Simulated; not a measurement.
# InP: what the settings do to the optical spectrum, part 2 of 2

How far do the settings move the optical read-outs of InP? The cell comes from an older database entry, whose edges can differ from later determinations, mostly by under a per cent.

DFT, PBE, plane-wave PAW, default files, scalar-relativistic, independent-particle optical response without local fields.

So far. Step 6 (Scissors of 1.6 eV): ε∞ goes from 11.4 to 8.19, the least direct gap goes from 0.715 to 2.31 eV, the onset goes from 0.823 to 2.31 eV and the main peak goes from 4.30 to 5.90 eV, at about the same cost.

The database entry behind the starting cell differs from later determinations by our own check (0.1 to 0.3 % short, probably kX units), so it need not match the best structure at ambient conditions.

### Step 7. Scissors of 2 eV

File input.yaml:

```yaml
crystal:
  lattice:
    - [0.0, 2.9305, 2.9305]
    - [2.9305, 0.0, 2.9305]
    - [2.9305, 2.9305, 0.0]
  atoms:
    - { symbol: In, position: [0.0, 0.0, 0.0] }
    - { symbol: P, position: [0.75, 0.75, 0.75] }
kpoints:
  mp_grid: { grid: [7, 7, 7] }
scf:
  occupations: { method: fixed }
hamiltonian:
  xc: pbe
  pseudopotentials: { kind: paw }
output:
  optics:
    e_range: [0, 14]
    de: 0.05
    sigma: 0.1
    scissors: 2.0
    nscf_kmesh: { grid: [8, 8, 8] }
    bands: { spectra_wanted_up_to: 14 }
```

Started as:

```
$ dft run input.yaml --threads 4 --pin off --max-ram 8192MiB --backend cpu --events-out ev --progress --plain --runs-dir out
```

Numbers of over 12 decimals in the logs are rounded to 6 here.

Log:

```text
[...]
Crystal: 2 atoms, lattice volume = 50.333 Å³
Basis set: ecut = 420 eV, 941 PW (Γ)
Bands: 13, of which v1, the nominal top of the filled ones, is band 9 counted from 1 (8 counted from 0)
[...]
k-points: 20 of 343 (time reversal used)
[...]
SCF 1 converged in 8 iterations: F = -6353.978111 eV  dr2 = 9.81e-12
[...]
SCF converged after 8 iterations
Free energy (F): -6353.978111 eV
[...]
Fermi energy:    6.998129 eV
[...]
(head of the table of spectra)
# eps_inf(xx yy zz) = 7.703606 7.703606 7.703606
# eps_inf_bands = all
# eps_inf_summed_bands(xx yy zz) = 7.588241 7.588241 7.588241
# eps_inf_completed(xx yy zz) = 7.703606 7.703606 7.703606
# k_sum = mesh_cells
# eps2_relative_error = 0.0031
# eps_inf_relative_error = 0.0038
# f_sum_n_eff(xx yy zz) = 9.929633 9.929633 9.929633 of n_electrons = 18.000000
# f_sum_n_eff_momentum_only(xx yy zz) = 8.730943 8.730943 8.730943
# n_bands = 24
# n_bands_set_by = photon_energy
# valid_up_to_ev = 22.091061
# evaluated_top_ev = 40.600000
# all_electron_strengths = true
# band_completion = completed
# lanczos_steps = 7
# wanted_up_to_ev = 14.000000
# change_inside_cells = 0.0003 (estimated)
```

Elapsed: 11 s, on 4 threads of Intel Xeon at 2.50GHz (Skylake/Cascade Lake), shared host; peak memory 0.54 GiB.

Read-outs, printed or worked out from the files:

* electronic dielectric constant ε∞, mean over x, y and z (by symmetry where fewer were run): 7.704
* absorption onset, first axis (α over 10⁴ cm⁻¹, or the direct gap if that lies higher): 2.715 eV
* main peak of Im epsilon, first axis: 6.297 eV
* photocurrent from vertical transitions in a film 500 nm thick on a perfect mirror (two passes), AM1.5G, no front reflection, all carriers collected: 3.756 mA/cm²
* least direct gap on the mesh: 2.715 eV
* bands summed: 24
* spectra valid up to: 22.09 eV
* electrons in the f-sum: 9.930

The Im ε has structure finer than the step of the table below, so its rows give means over 0.5 eV, whole bins alone (the curve runs from 0 to 14 eV). Peaks (eV: height): base run 2.55: 12.6, 4.30: 32.4, 5.60: 12.7; scissors of 2 eV 4.55: 12.5, 6.30: 32.4, 7.60: 12.7.

The runs together. The Im ε by photon energy; means over each step:

```
photon energy (eV)  base run  scissors of 2 eV
               0.5    0.0668                 0
               1.0      1.27                 0
               1.5      2.01                 0
               2.0      3.29                 0
               2.5      10.1            0.0663
               3.0      10.0              1.26
               3.5      8.61              2.01
               4.0      17.9              3.30
               4.5      21.3              10.1
               5.0      11.0              10.0
               5.5      10.6              8.62
               6.0      8.17              17.9
               6.5      5.27              21.3
               7.0      3.76              11.0
               7.5      2.99              10.6
               8.0      2.39              8.17
               8.5      2.06              5.27
               9.0      1.44              3.76
               9.5      1.36              2.99
              10.0      1.13              2.39
              10.5     0.823              2.06
              11.0     0.620              1.44
              11.5     0.559              1.36
              12.0     0.467              1.13
              12.5     0.450             0.823
              13.0     0.406             0.620
              13.5     0.271             0.559
```

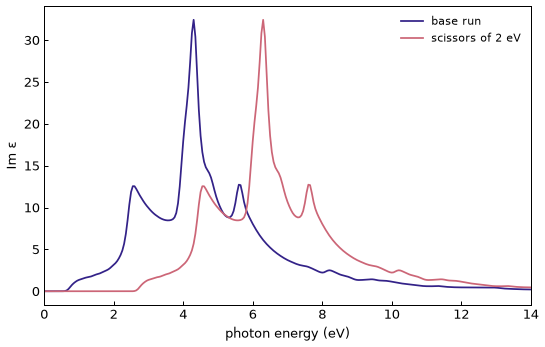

Im ε against photon energy.

ε∞ goes from 11.4 to 7.70, the least direct gap goes from 0.715 to 2.71 eV, the onset goes from 0.823 to 2.71 eV and the main peak goes from 4.30 to 6.30 eV, at about the same cost.

### Step 8. Cost and result

Times are for 4 threads of Intel Xeon at 2.50GHz (Skylake/Cascade Lake), shared host. The series side by side:

```
no.                 run  least direct gap on the mesh (eV)  absorption onset, first axis (α over 10⁴ cm⁻¹, or the direct gap if that lies higher) (eV)  electronic dielectric constant ε∞, mean over x, y and z (by symmetry where fewer were run)  main peak of Im epsilon, first axis (eV)   time  memory (GiB)
  1            spectrum                             0.7148                                                                                      0.8228                                                                                       11.40                                     4.297  9.9 s          0.55
  2  scissors of 0.4 eV                              1.115                                                                                       1.165                                                                                       10.29                                     4.697   12 s          0.54
  3  scissors of 0.8 eV                              1.515                                                                                       1.534                                                                                       9.439                                     5.097   12 s          0.55
  4  scissors of 1.2 eV                              1.915                                                                                       1.915                                                                                       8.755                                     5.497   11 s          0.54
  5  scissors of 1.6 eV                              2.315                                                                                       2.315                                                                                       8.186                                     5.897   12 s          0.54
  6    scissors of 2 eV                              2.715                                                                                       2.715                                                                                       7.704                                     6.297   11 s          0.54
```

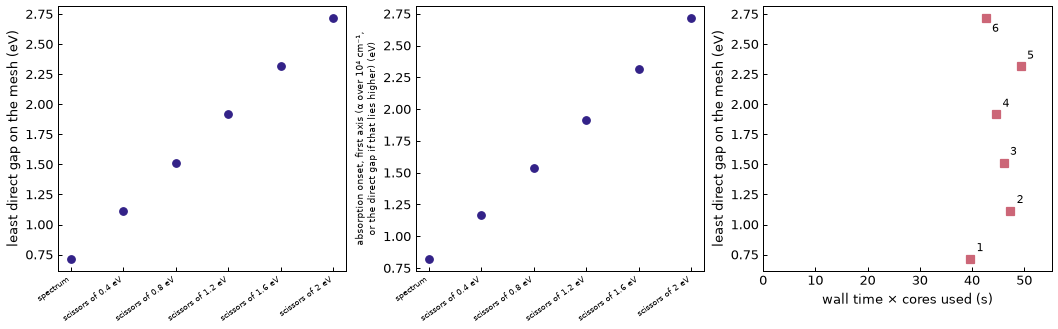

The series as plots; the last panel sets the first result against cost, with the runs numbered as in the table.

### Step 9. Outcome

```json
{
  "electronic dielectric constant ε∞, mean over x, y and z (by symmetry where fewer were run) (independent particles)": "11.4",
  "absorption onset, first axis (α over 10⁴ cm⁻¹, or the direct gap if that lies higher)": "0.823 eV",
  "main peak of Im epsilon, first axis": "4.30 eV",
  "photocurrent from vertical transitions in a film 500 nm thick on a perfect mirror (two passes), AM1.5G, no front reflection, all carriers collected": "54.1 mA/cm²"
}
```

What this shows: ε∞ moves most in “scissors of 2 eV” (-32 %), “scissors of 1.6 eV” (-28 %) and “scissors of 1.2 eV” (-23 %). The absorption coefficient passes 10⁴ cm⁻¹ at 0.82 eV, in the infrared, so it absorbs across the visible. Across the runs of step 8 the least direct gap on the mesh runs from 0.715 eV (spectrum) to 2.71 eV (scissors of 2 eV). Excitons and phonon-assisted transitions are missing, and so are local fields; PBE gaps are as a rule too small, which pulls the onset down and ε∞ up. In the base run ε includes the program's bounded estimate of what the bands above those summed add. Spin-orbit coupling is left out although heavy atoms are present.

[Logs are printed without paths, hosts, clocks, repeated set-up lines and the standing remarks that a program may print on its own settings, such as how far it seeks lower states.]

[Hosts, paths, dates, database ids (printed as entryN), source tags and the programs' standing remarks are cut or masked in the printed files.]
